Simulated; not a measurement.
**TiFe: 6 runs along one coordinate**

System: TiFe (Pm-3m, 2 atoms in the cell).
Method: Kohn-Sham DFT of a periodic cell, PBE, built-in PAW, spin-polarised.

The 6 runs differ only in the geometry, by an even scaling of the cell at fixed fractional positions. The structure derives from an entry of the Crystallography Open Database.

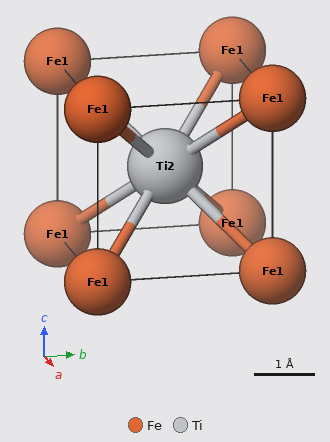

Figure 1. The structure of run 4 (ball-and-stick view of the cell of the calculation, seen slightly off an axis; atoms are numbered from 1 in the order of the input).

## Input of run 4
```yaml
crystal:
  lattice:
    - [2.9957091837, 0.0, 0.0]
    - [0.0, 2.9957091837, 0.0]
    - [0.0, 0.0, 2.9957091837]
  atoms:
    - { symbol: Fe, position: [0.0, 0.0, 0.0], spin: 3.0 }
    - { symbol: Ti, position: [0.5, 0.5, 0.5], spin: 1.0 }
hamiltonian:
  xc: pbe
  pseudopotentials: { kind: paw }
magnetization:
  spin_polarized: true
kpoints:
  mp_grid: { grid: [9, 9, 9] }
scf:
  occupations: { method: fermi_dirac, width: 0.05 }
output:
  forces: true
  stress: true
  eigenvalues: true
```

Command:
```bash
dft run input.yaml --threads 2 --pin off --max-ram 5120MiB --backend cpu --events-out ev --progress --plain --runs-dir out
```

Lattice vectors (Å) and fractional positions of run 4:
```
   2.995709    0.000000    0.000000
   0.000000    2.995709    0.000000
   0.000000    0.000000    2.995709
Fe  0.000000  0.000000  0.000000
Ti  0.500000  0.500000  0.500000
```

Run 3 differs from it as follows:
```diff
-    - [2.9957091837, 0.0, 0.0]
-    - [0.0, 2.9957091837, 0.0]
-    - [0.0, 0.0, 2.9957091837]
+    - [2.976, 0.0, 0.0]
+    - [0.0, 2.976, 0.0]
+    - [0.0, 0.0, 2.976]
```

## Results, with one run withheld

| run | volume per atom (Å³) | free energy per atom, from the lowest run given (meV) | pressure (GPa) |
| --- | --- | --- | --- |
| 1 | 12.651 | 2.78 | 3.77 |
| 2 | 12.915 | 0.00 | −0.32 |
| 3 | 13.179 | ? | ? |
| 4 | 13.442 | 12.97 | −7.33 |
| 5 | 13.706 | 27.54 | −10.33 |
| 6 | 13.969 | 46.79 | −13.03 |

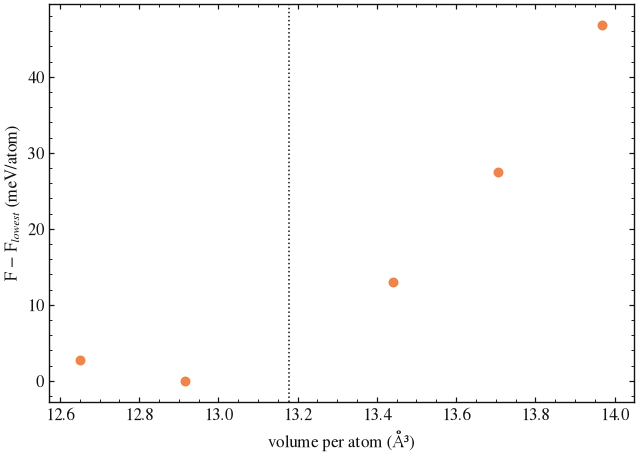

Figure 2. Free energy per atom of the runs given; the dotted line marks run 3.

Fit the runs given and predict run 3.

A cubic polynomial in V^(−2/3) (the Birch–Murnaghan form), fitted to the 5 runs given, misses them by at most 0.01 meV per atom. With x = V^(−2/3) − 0.17795 Å⁻², it reads F = 8.0042 − 4095.3 x + 5.231e+05 x² − 94318 x³ (meV per atom). At run 3 it gives 3.62 meV per atom, and the run itself gives 3.61. The slope of the fit gives a pressure −dF/dV of −4.00 GPa there, and the run prints −4.00 GPa. The fit has its minimum at 12.893 Å³ per atom, where V d²F/dV² gives 191 GPa: the bulk modulus at this level, since symmetry fixes the shape and the positions.

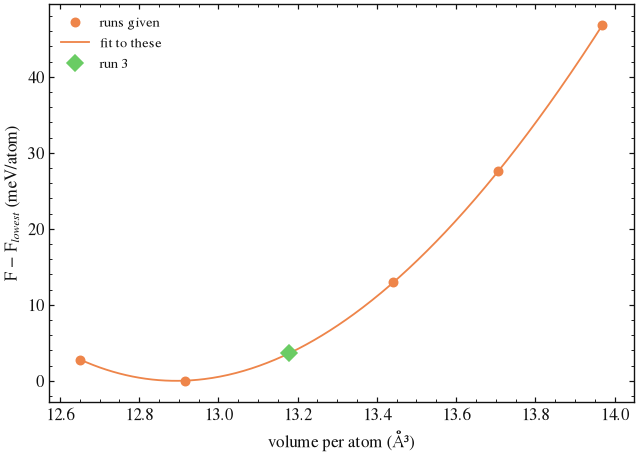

Figure 3. The fit and the withheld run.

## Output, shortened to warnings, some set-up lines, iterations and results (run 3)
```
WARN: the starting moments were not kept: the SCF closed with an absolute magnetisation of 3.4e-6 μB, where they sum to 4 μB in size (2 sites). That is at most 0.1 of that sum. Measured as dr2_m measures the in/out step, that magnetisation stands 5.2e-12 eV from none, at or under the dr2_threshold of 1.0e-7 eV: it is no larger than a step whose dr2_m would equal this threshold. The system may …
Basis set: ecut = 420 eV, 485 PW (Γ), exchange–correlation on 40×40×40 points (8 copies of the dense FFT grid, shifted against one another)
Symmetry: 48 space group operations
k-points: 35 of 729
Initial density: superposition of atomic densities (chi_scale 0.1, normalization cell)
[...]
SCF iter   1: F=—  HF=-6982.386367 eV  |F-HF|=—  |Δ(HF+E_count)|=         —  Δρ=2.47e-1 (↑2.47e-1 ↓1.57e-1)  dr2=2.38e0  dr2_m=9.45e0  M=0.085 μB ∫|m|=0.576 μB  β_m=0.30  …
SCF iter   2: F=—  HF=-6980.968570 eV  |F-HF|=—  |Δ(HF+E_count)|=    1.42e0  Δρ=1.58e-1 (↑1.58e-1 ↓1.40e-1)  dr2=7.65e-1  dr2_m=5.13e0  M=0.037 μB ∫|m|=0.457 μB  β_m=0.65  …
SCF iter   3: F=—  HF=-6983.420124 eV  |F-HF|=—  |Δ(HF+E_count)|=    2.45e0  Δρ=1.67e-1 (↑1.67e-1 ↓1.32e-1)  dr2=2.04e1  dr2_m=8.64e-2  M=0.010 μB ∫|m|=0.215 μB  β_m=0.44  …
SCF iter   4: F=—  HF=-6980.949835 eV  |F-HF|=—  |Δ(HF+E_count)|=    2.47e0  Δρ=7.97e-3 (↑6.61e-3 ↓7.97e-3)  dr2=2.71e-2  dr2_m=3.57e-3  M=-0.009 μB ∫|m|=0.203 μB  β_m=0.48  …
SCF iter   5: F=—  HF=-6980.983957 eV  |F-HF|=—  |Δ(HF+E_count)|=   3.41e-2  Δρ=8.17e-3 (↑2.33e-3 ↓8.17e-3)  dr2=1.93e-2  dr2_m=3.24e-3  M=-0.006 μB ∫|m|=0.160 μB  β_m=0.74  …
SCF iter   6: F=—  HF=-6981.001698 eV  |F-HF|=—  |Δ(HF+E_count)|=   1.77e-2  Δρ=1.79e-3 (↑1.79e-3 ↓1.69e-3)  dr2=8.16e-5  dr2_m=6.79e-4  M=-0.003 μB ∫|m|=0.070 μB  β_m=0.84  …
SCF iter   7: F=—  HF=-6981.001850 eV  |F-HF|=—  |Δ(HF+E_count)|=   1.52e-4  Δρ=1.41e-3 (↑1.41e-3 ↓5.54e-4)  dr2=1.94e-4  dr2_m=2.23e-4  M=-0.002 μB ∫|m|=0.040 μB  β_m=0.92  …
SCF iter   8: F=—  HF=-6981.001901 eV  |F-HF|=—  |Δ(HF+E_count)|=   5.11e-5  Δρ=5.73e-4 (↑5.73e-4 ↓3.17e-4)  dr2=1.70e-4  dr2_m=5.68e-6  M=-0.000 μB ∫|m|=0.007 μB  β_m=0.82  …
SCF iter   9: F=—  HF=-6981.001909 eV  |F-HF|=—  |Δ(HF+E_count)|=   7.87e-6  Δρ=1.50e-4 (↑1.50e-4 ↓1.00e-4)  dr2=1.95e-5  dr2_m=1.95e-7  M=-0.000 μB ∫|m|=0.001 μB  β_m=0.84  …
SCF iter  10: F=—  HF=-6981.001910 eV  |F-HF|=—  |Δ(HF+E_count)|=   1.05e-6  Δρ=3.36e-5 (↑3.36e-5 ↓2.35e-5)  dr2=7.40e-7  dr2_m=1.60e-8  M=-0.000 μB ∫|m|=0.000 μB  β_m=0.90  …
SCF iter  11: F=—  HF=-6981.001910 eV  |F-HF|=—  |Δ(HF+E_count)|=   3.90e-7  Δρ=5.32e-6 (↑1.26e-6 ↓5.32e-6)  dr2=7.38e-9  dr2_m=1.61e-9  M=0.000 μB ∫|m|=0.000 μB  β_m=0.95  …
SCF iter  12: F=—  HF=-6981.001910 eV  |F-HF|=—  |Δ(HF+E_count)|=   7.12e-9  Δρ=1.62e-6 (↑5.56e-7 ↓1.62e-6)  dr2=1.08e-9  dr2_m=7.29e-11  M=-0.000 μB ∫|m|=0.000 μB  β_m=0.79  …
SCF iter  13: F=-6981.001910 eV  HF=-6981.001910 eV  |F-HF|=3.25e-9  |Δ(HF+E_count)|=  1.58e-10  Δρ=1.77e-6 (↑1.77e-6 ↓1.76e-6)  dr2=3.41e-9  dr2_m=8.71e-13  M=-0.000 μB …
SCF 1 converged in 13 iterations: F = -6981.001910 eV  dr2 = 3.41e-9
WARN: the starting moments were not kept: the SCF closed with an absolute magnetisation of 3.4e-6 μB, where they sum to 4 μB in size (2 sites). That is at most 0.1 of that sum. Measured as dr2_m measures the in/out step, that magnetisation stands 5.2e-12 eV from none, at or under the dr2_threshold …
SCF converged after 13 iterations
Magnetization: -0.0000 μB (14.0000 up, 14.0000 down)
Absolute magnetization: 0.0000 μB (∫|ρ↑−ρ↓|, with the PAW one-centre terms)
Spin contamination: 0.0000 ħ² per cell (⟨S²⟩ above its minimum at these occupations)
Per-site moments (μB) at R_I (Å): [(1.4036360557047715e-6, 1.0631327856857768), (-1.206579535791049e-6, 1.0631327856857768)]
Free energy (F): -6981.001910 eV
Harris-Foulkes:  -6981.001910 eV  (|F-HF|=3.25e-9)
Internal energy: -6980.996704 eV  (E = F + TS)
E sigma→0 (E₀):  -6980.999307 eV
Entropy (-TS):   -0.005206 eV (-2.603 meV/atom)
Fermi energy:    16.979287 eV
--- Per-component energies (eV) ---
  E_band       = -353.867230
  E_kinetic    = 628.396005
  E_local      = -2961.503018  (includes V_loc(G=0)·N_el)
  E_nonlocal   = 221.127050
  E_hartree    = 1251.017222
  E_xc         = -217.233486
  E_vxc        = -276.270883  (∫ρ·V_xc dr)
  E_paw        = -2412.091172  (= ΣΔE_a)
  E_vpaw       = -467.648916  (= ΣTr[D̂ρ^β])
[...]
```

The program warns: some starting moments were not kept.
